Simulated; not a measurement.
# AgP2 (P2_1/c): the host for defect calculations

Before any defect goes in: AgP2 (P2_1/c) at rest, and how it screens a charge.

Method: plane-wave PAW DFT, PBEsol; relaxation of the host's cell and atoms; PAW set soft_1, in the first sound run; inputs show where later runs differ.

### Step 1. The starting structure

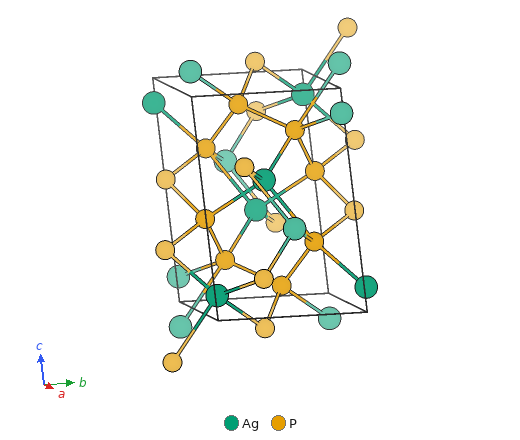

Start, viewed slightly off an axis; silver teal, phosphorus orange. Some periodic images of atoms are drawn too.

### Step 2. Host cell relaxation

Lattice and positions are set free, within the symmetry that the program keeps.

cell/input.yaml reads:

```yaml
crystal:
  lattice:
    - [6.2107409, 0.0, 0.0]
    - [0.0, 5.0745156, 0.0]
    - [-3.1188597, 0.0, 7.1840752]
  atoms:
    - { symbol: Ag, position: [0.85711171, 0.04775623, 0.09814462] }
    - { symbol: Ag, position: [0.14288829, 0.54775623, 0.40185538] }
    - { symbol: Ag, position: [0.14288829, 0.95224377, 0.90185538] }
    - { symbol: Ag, position: [0.85711171, 0.45224377, 0.59814462] }
    - { symbol: P, position: [0.58843054, 0.40599863, 0.91574519] }
    - { symbol: P, position: [0.41156946, 0.90599863, 0.58425481] }
    - { symbol: P, position: [0.41156946, 0.59400137, 0.08425481] }
    - { symbol: P, position: [0.58843054, 0.09400137, 0.41574519] }
    - { symbol: P, position: [0.72326617, 0.77034403, 0.30036946] }
    - { symbol: P, position: [0.27673383, 0.27034403, 0.19963054] }
    - { symbol: P, position: [0.27673383, 0.22965597, 0.69963054] }
    - { symbol: P, position: [0.72326617, 0.72965597, 0.80036946] }
basis:
  ecutwfc: 420
  xc_grid: 2
hamiltonian:
  xc: pbesol
  pseudopotentials: { kind: paw, paw: { folder: soft_1 }, xc_functional: pbe }
kpoints:
  mp_grid: { grid: [5, 6, 4] }
scf:
  occupations: { method: fixed }
  max_iter: 100
relax:
  f_tol: 0.005
  max_steps: 60
  cell: {}
output:
  forces: true
  stress: true
checkpoint:
  write: "../cell.run"
  compress: false
  write_wavefunctions: false
  write_every: 100000
```

Command:

```console
dft run input.yaml --threads 4 --pin off --max-ram 15073MiB --backend cpu --events-out ev --progress --plain --runs-dir out
```

Numbers of over 12 decimals in the logs are rounded to 6 here.

Output:

```text
[... repeated set-up lines and file paths are left out, and long positions are rounded to six places ...]
Engine: dft, aarch64-unknown-linux-gnu
Pseudopotentials: kind: paw
Pseudopotential: Ag, paw, valence charge 19, recommended cutoff 420 eV (normal), soft_1/Ag.paw
Pseudopotential: P, paw, valence charge 5, recommended cutoff 420 eV (normal), soft_1/P.paw
Functional definition: PBEsol
  exchange = pbesol_x
  correlation = pbesol_c
Crystal: 12 atoms, lattice volume = 226.417 Å³
Basis set: ecut = 420 eV, 4451 PW (Γ), exchange–correlation on 90×72×108 points (8 copies of the dense FFT grid, shifted against one another)
Bands: 70, of which v1, the nominal top of the filled ones, is band 58 counted from 1 (57 counted from 0)
Symmetry: 4 space group operations
Space group: P21/c (ITA 14), of the structure as read, at distance tolerance 6.1e-5 Å
k-points: 44 of 120
Non-local potential: Ag, projectors of the file, l = 0: 3, l = 1: 2, l = 2: 2, l = 3: 1
Non-local potential: P, projectors of the file, l = 0: 2, l = 1: 2, l = 2: 1
PAW form: soft (Blöchl's): semilocal exchange-correlation on the pseudo side does not see the compensation charge
PAW frozen core: Ag, regenerated for the run's functional, and the local potential with it (the file was generated under x = pbe(κ = 0.804, μ = 0.219515), c = pbe(β = 0.066725))
PAW frozen core: P, regenerated for the run's functional, and the local potential with it (the file was generated under x = pbe(κ = 0.804, μ = 0.219515), c = pbe(β = 0.066725))
PAW one-centre angular grid: Ag, 590 points (default); XC on 64 Gauss nodes
PAW one-centre angular grid: P, 110 points (default); XC on 64 Gauss nodes
Initial density: superposition of atomic densities (chi_scale 0.1, normalization cell, long waves kept (reshape's long-wave potential 0.03 eV rms))
Initial wavefunctions: pseudopotential atomic-orbital guess
Functional: x = pbesol(κ = 0.804, μ = 0.123457), c = pbesol(β = 0.046)
SCF iter   1: F=—  HF=-36011.077829 eV  |F-HF|=—  |Δ(HF+E_count)|=         —  Δρ=4.64e-2  dr2=4.47e0  ethr=3.10e-3  ⟨swp⟩=6.2  Hψ=11446  notcnv=0  defer=424
preconditioner: auto → Resta (q_TF=auto, 2.441 Å⁻¹)  ε∞=8.9  [insulator: Δε(μ)=0.669 eV  Ē_g=8.045 eV  n_scr=52 (ndim 8)  ℏωp=22.6 eV  f_vac=0.000  ε∞_Penn≈8.9]
SCF iter   2: F=—  HF=-36010.147850 eV  |F-HF|=—  |Δ(HF+E_count)|=   9.30e-1  Δρ=2.17e-2  dr2=7.17e-1  ethr=3.10e-3  ⟨swp⟩=2.0  Hψ=4826  notcnv=0  defer=409
SCF iter   3: F=—  HF=-36009.973428 eV  |F-HF|=—  |Δ(HF+E_count)|=   1.74e-1  Δρ=9.55e-3  dr2=1.66e-1  ethr=6.18e-4  ⟨swp⟩=2.4  Hψ=4368  notcnv=0  defer=439
SCF iter   4: F=—  HF=-36009.938371 eV  |F-HF|=—  |Δ(HF+E_count)|=   3.51e-2  Δρ=1.52e-3  dr2=7.89e-3  ethr=1.43e-4  ⟨swp⟩=2.3  Hψ=4446  notcnv=0  defer=439
SCF iter   5: F=—  HF=-36009.938630 eV  |F-HF|=—  |Δ(HF+E_count)|=   2.58e-4  Δρ=3.98e-4  dr2=4.87e-4  ethr=6.80e-6  ⟨swp⟩=3.0  Hψ=4666  notcnv=0  defer=440
SCF iter   6: F=—  HF=-36009.938825 eV  |F-HF|=—  |Δ(HF+E_count)|=   1.95e-4  Δρ=1.06e-4  dr2=2.47e-5  ethr=4.20e-7  ⟨swp⟩=2.0  Hψ=4691  notcnv=0  defer=440
SCF iter   7: F=—  HF=-36009.938777 eV  |F-HF|=—  |Δ(HF+E_count)|=   4.75e-5  Δρ=1.98e-5  dr2=1.55e-6  ethr=2.13e-8  ⟨swp⟩=2.0  Hψ=4798  notcnv=0  defer=439
SCF iter   8: F=—  HF=-36009.938778 eV  |F-HF|=—  |Δ(HF+E_count)|=   7.93e-7  Δρ=6.32e-6  dr2=1.27e-7  ethr=1.34e-9  ⟨swp⟩=2.0  Hψ=4686  notcnv=0  defer=439
SCF iter   9: F=-36009.938778 eV  HF=-36009.938778 eV  |F-HF|=1.68e-9  |Δ(HF+E_count)|=   3.88e-8  Δρ=1.71e-6  dr2=1.07e-8  ethr=8.62e-11  ⟨swp⟩=5.0  Hψ=11499  notcnv=0
SCF 1 converged in 9 iterations: F = -36009.938778 eV  dr2 = 1.07e-8
  greatest PAW one-centre occupation: 1.001 electrons in one spin orbital (limit 2), on the Ag atom at site 3 (counted from 0), in its partial waves of l = 0
relax step   1: F+E_penalty+E_count = -36009.93877785 eV  Δ(F+E_penalty+E_count) = +0.000e0 eV  max|allowed force component| = 3.455e-1 eV/Å  Δτ_max = 0.0000 Å  P = -1.988 GPa  Ω = 226.417 Å³  (9 SCF iters, dr2 threshold 1.00e-7 eV, accepted)
[... the SCF cycles and remarks between the steps are left out from here to the last step ...]
relax step   2: F+E_penalty+E_count = -36010.02363895 eV  Δ(F+E_penalty+E_count) = -8.486e-2 eV  max|allowed force component| = 8.674e-2 eV/Å  Δτ_max = 0.0316 Å  P = +0.314 GPa  Ω = 218.532 Å³  energy of the carried Pulay correction = +1.654e-3 eV  (6 SCF iters, dr2 threshold 1.20e-6 eV, accepted)
relax step   3: F+E_penalty+E_count = -36010.02883039 eV  Δ(F+E_penalty+E_count) = -5.191e-3 eV  max|allowed force component| = 4.394e-2 eV/Å  Δτ_max = 0.0079 Å  P = +0.117 GPa  Ω = 218.994 Å³  energy of the carried Pulay correction = +1.556e-3 eV  (5 SCF iters, dr2 threshold 1.08e-6 eV, accepted)
relax step   4: F+E_penalty+E_count = -36010.02960813 eV  Δ(F+E_penalty+E_count) = -7.777e-4 eV  max|allowed force component| = 1.233e-2 eV/Å  Δτ_max = 0.0030 Å  P = -0.016 GPa  Ω = 219.222 Å³  energy of the carried Pulay correction = +1.507e-3 eV  (5 SCF iters, dr2 threshold 1.21e-7 eV, accepted)
relax step   5: F+E_penalty+E_count = -36010.02972970 eV  Δ(F+E_penalty+E_count) = -1.216e-4 eV  max|allowed force component| = 4.978e-3 eV/Å  Δτ_max = 0.0018 Å  P = -0.008 GPa  Ω = 219.191 Å³  energy of the carried Pulay correction = +1.514e-3 eV  (5 SCF iters, dr2 threshold 9.51e-9 eV, accepted)
relax step   6: F+E_penalty+E_count = -36010.02819464 eV  Δ(F+E_penalty+E_count) = +1.535e-3 eV  max|allowed force component| = 5.016e-3 eV/Å  Δτ_max = 0.0000 Å  P = -0.007 GPa  Ω = 219.191 Å³  stress off target by 1.83e-2 GPa  SCF on the basis re-selected at this cell (its energy is not comparable with the rows above)  (5 SCF iters)
relax step   7: F+E_penalty+E_count = -36010.02821911 eV  Δ(F+E_penalty+E_count) = -2.447e-5 eV  max|allowed force component| = 4.991e-3 eV/Å  Δτ_max = 0.0017 Å  P = -0.004 GPa  Ω = 219.191 Å³  (5 SCF iters, dr2 threshold 1.57e-9 eV, accepted)
iter 1 solved again at ethr=1.30e-6 eV; its pass at ethr=3.10e-3 eV (dr2=1.51e-3 eV) is discarded
SCF iter   1: F=—  HF=-36010.028143 eV  |F-HF|=—  |Δ(HF+E_count)|=         —  Δρ=2.36e-6  dr2=1.19e-8  ethr=1.30e-6  ⟨swp⟩=4.0  Hψ=20554  notcnv=0  defer=439
eigensolver tolerance schedule: the retry pair's looser diagonalisation over-reported the residual by 127285.46 of it (diagonalisation noise at an unbounded share of the residual, at the tolerance the schedule requests for it); [...]
SCF iter   2: F=—  HF=-36010.028219 eV  |F-HF|=—  |Δ(HF+E_count)|=   7.63e-5  Δρ=1.27e-6  dr2=3.52e-9  ethr=1.02e-11  ⟨swp⟩=5.5  Hψ=10443  notcnv=0  defer=439
SCF iter   3: F=—  HF=-36010.028219 eV  |F-HF|=—  |Δ(HF+E_count)|=  6.18e-10  Δρ=7.99e-7  dr2=1.46e-9  ethr=3.03e-12  ⟨swp⟩=1.2  Hψ=2916  notcnv=0  defer=439
SCF iter   4: F=—  HF=-36010.028219 eV  |F-HF|=—  |Δ(HF+E_count)|=  2.62e-10  Δρ=4.55e-7  dr2=4.31e-10  ethr=1.26e-12  ⟨swp⟩=2.4  Hψ=3755  notcnv=0  defer=439
SCF iter   5: F=-36010.028219 eV  HF=-36010.028219 eV  |F-HF|=7.28e-12  |Δ(HF+E_count)|=  1.09e-10  Δρ=9.96e-8  dr2=1.94e-11  ethr=1.00e-12  ⟨swp⟩=4.7  Hψ=12812  notcnv=0
SCF 8 converged in 5 iterations: F = -36010.028219 eV  dr2 = 1.94e-11
relax step   8: F+E_penalty+E_count = -36010.02821911 eV  Δ(F+E_penalty+E_count) = -5.821e-11 eV  max|allowed force component| = 4.991e-3 eV/Å  Δτ_max = 0.0000 Å  P = -0.004 GPa  Ω = 219.191 Å³  stress off target by 3.56e-2 GPa  SCF on the basis re-selected at this cell (its energy is not comparable with the rows above)  (5 SCF iters)
basis re-selected at this cell: Δ(F+E_penalty+E_count) = -5.821e-11 eV, ΔP = +0.000 GPa vs the last step (what re-selecting the basis moved, of the pressure what is left beyond the Pulay correction that the steps carried, after the strain that the cell walked [...]
SCF converged after 5 iterations
Free energy (F): -36010.028219 eV
Harris-Foulkes:  -36010.028219 eV  (|F-HF|=7.28e-12)
Internal energy: -36010.028219 eV  (E = F + TS)
E sigma→0 (E₀):  -36010.028219 eV
Fermi energy:    10.636544 eV
--- Per-component energies (eV) ---
  E_band       = -1324.180613
  E_kinetic    = 2422.835617
  E_local      = -13513.464310  (includes V_loc(G=0)·N_el)
  E_nonlocal   = 395.833080
  E_hartree    = 6360.785284
  E_xc         = -1211.497273
  E_vxc        = -1294.803045  (∫ρ·V_xc dr)
  E_paw        = -19894.296214  (= ΣΔE_a)
  E_vpaw       = -2056.154138  (= ΣTr[D̂ρ^β])
  E_aug_tail   = 0.001452  (compensation charges beyond the density's cutoff)
  E_ewald      = -10571.885584
  E_core_change = 1.659729  (= ΣΔE_core)
  E_smearing   = -0.000000  (= −TS)
  E_closure    = -0.000000  (closes the sum)
  Σ components = -36010.028219   (vs F -36010.028219, Δ=0.00e0)
--- Forces (eV/Å), atoms counted from 1 ---
  atom   1  Ag     0.00132715     0.00034597     0.00131954
  atom   2  Ag    -0.00132715     0.00034597    -0.00131954
  atom   3  Ag    -0.00132715    -0.00034597    -0.00131954
  atom   4  Ag     0.00132715    -0.00034597     0.00131954
  atom   5  P      0.00284871     0.00499100     0.00088593
  atom   6  P     -0.00284871     0.00499100    -0.00088593
  atom   7  P     -0.00284871    -0.00499100    -0.00088593
  atom   8  P      0.00284871    -0.00499100     0.00088593
  atom   9  P      0.00166230     0.00403336     0.00295421
  atom  10  P     -0.00166230     0.00403336    -0.00295421
  atom  11  P     -0.00166230    -0.00403336    -0.00295421
  atom  12  P      0.00166230    -0.00403336     0.00295421
  max |Σ_I F_I| component: 6.94e-18 eV/Å
--- Stress (GPa, compression-positive) ---
       -0.007814       0.000000       0.023785
        0.000000      -0.026680       0.000000
        0.023784       0.000000       0.022556
  P = ⅓ Tr σ = -0.0040 GPa (-0.040 kbar)
--- Relaxed structure (6 steps of the walk, 6 accepted, 2 SCFs on fresh bases) ---
  F+E_penalty+E_count = -36010.02821911 eV   max|allowed force component| = 4.991e-3 eV/Å   (the final SCF, on the basis selected at the relaxed cell)
  cell:  # Å, volume = 219.1911 Å³
    - [6.143055, 0.0, -0.010956]
    - [0.0, 5.020542, 0.0]
    - [-3.097543, 0.0, 7.112551]
  atoms:
    - { symbol: Ag, position: [0.858984, 0.046014, 0.099892] }
    - { symbol: Ag, position: [0.141016, 0.546014, 0.400108] }
    - { symbol: Ag, position: [0.141016, 0.953986, 0.900108] }
    - { symbol: Ag, position: [0.858984, 0.453986, 0.599892] }
    - { symbol: P, position: [0.591447, 0.402102, 0.918110] }
    - { symbol: P, position: [0.408553, 0.902102, 0.581890] }
    - { symbol: P, position: [0.408553, 0.597898, 0.081890] }
    - { symbol: P, position: [0.591447, 0.097898, 0.418110] }
    - { symbol: P, position: [0.728409, 0.767515, 0.302620] }
    - { symbol: P, position: [0.271591, 0.267515, 0.197380] }
    - { symbol: P, position: [0.271591, 0.232485, 0.697380] }
    - { symbol: P, position: [0.728409, 0.732485, 0.802620] }
```

Run time: 63 s. Hardware: 4 threads of Arm Neoverse V1, shared host; peak memory 0.93 GiB; 4.1 min of CPU time.

The steps of the relaxation:

```csv
step,energy less that of the first step (eV),largest force component (eV/Å),pressure (GPa),volume (Å³)
1,0.0000,0.3455,-1.99,226.42
2,-0.0849,0.0867,0.31,218.53
3,-0.0901,0.0439,0.12,218.99
4,-0.0908,0.0123,-0.02,219.22
5,-0.0910,0.0050,-0.01,219.19
6,-0.0894,0.0050,-0.01,219.19
7,-0.0894,0.0050,0.00,219.19
8*,-0.0894,0.0050,0.00,219.19
```

Relaxation steps marked * repeat the geometry before them on a plane-wave basis chosen anew for their cell, so energy and pressure can jump there. The log counts 2 steps on a newly chosen plane-wave basis, not all of them marked here; energy and pressure can jump at such steps.

Forces are held to the 4 operations that the run works with; a distortion that breaks them can't arise in this run.

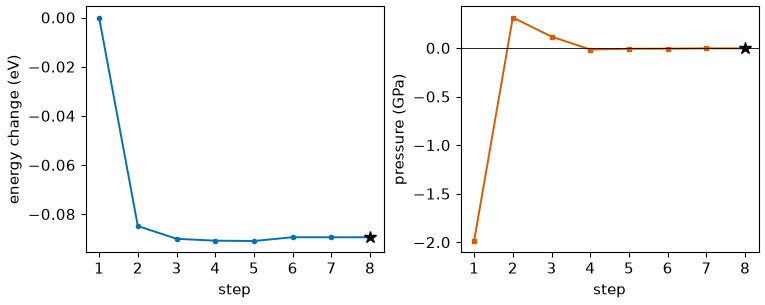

Energy and pressure along the relaxation. Stars mark steps on a basis chosen anew.

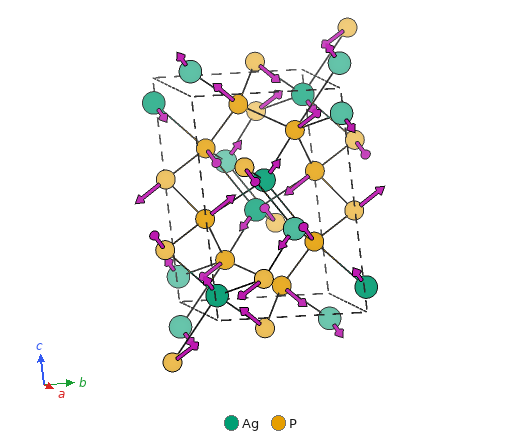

Displacements in the relaxation, exaggerated, measured against the changing cell; the longest in the cell stands for 0.03 Å. Some periodic images of atoms are drawn too.

```csv
cell as run,before,after,change
a (Å),6.211,6.143,-1.1 %
b (Å),5.075,5.021,-1.1 %
c (Å),7.832,7.758,-0.9 %
β (°),113.47,113.64,+0.1 %
volume (Å³/atom),18.87,18.27,-3.2 %
```

The atoms that moved most (Å, as changes of fractional coordinates times the final cell):

```csv
atom,dx,dy,dz,length
P12,0.025,0.014,0.016,0.033
P9,0.025,-0.014,0.016,0.033
P11,-0.025,0.014,-0.016,0.033
P10,-0.025,-0.014,-0.016,0.033
P8,0.011,0.020,0.017,0.028
P7,-0.011,0.020,-0.017,0.028
P6,-0.011,-0.020,-0.017,0.028
P5,0.011,-0.020,0.017,0.028
```

This step gave:

| Quantity | Value |
| --- | --- |
| pressure | -0.003979 GPa |

The relaxation ends with a largest force component of 0.0050 eV/Å and a pressure of 0.00 GPa.

[end of part 1 of 4]

[Logs are printed without paths, hosts, clocks, repeated set-up lines and the standing remarks that a program may print on its own settings, such as how far it seeks lower states.]

[Hosts, paths, dates, database ids (printed as entryN), source tags and the programs' standing remarks are cut or masked in the printed files.]

[Runs of the host that timed out are not shown.]

[For some hosts the program warned that the k-mesh of the response run may be too coarse for force constants and the static dielectric constant; such warnings are not always shown.]

[The program warned that the k-mesh of a response run behind this text may be too coarse: force constants, and the static dielectric constant and all else formed from them, are not shown converged.]
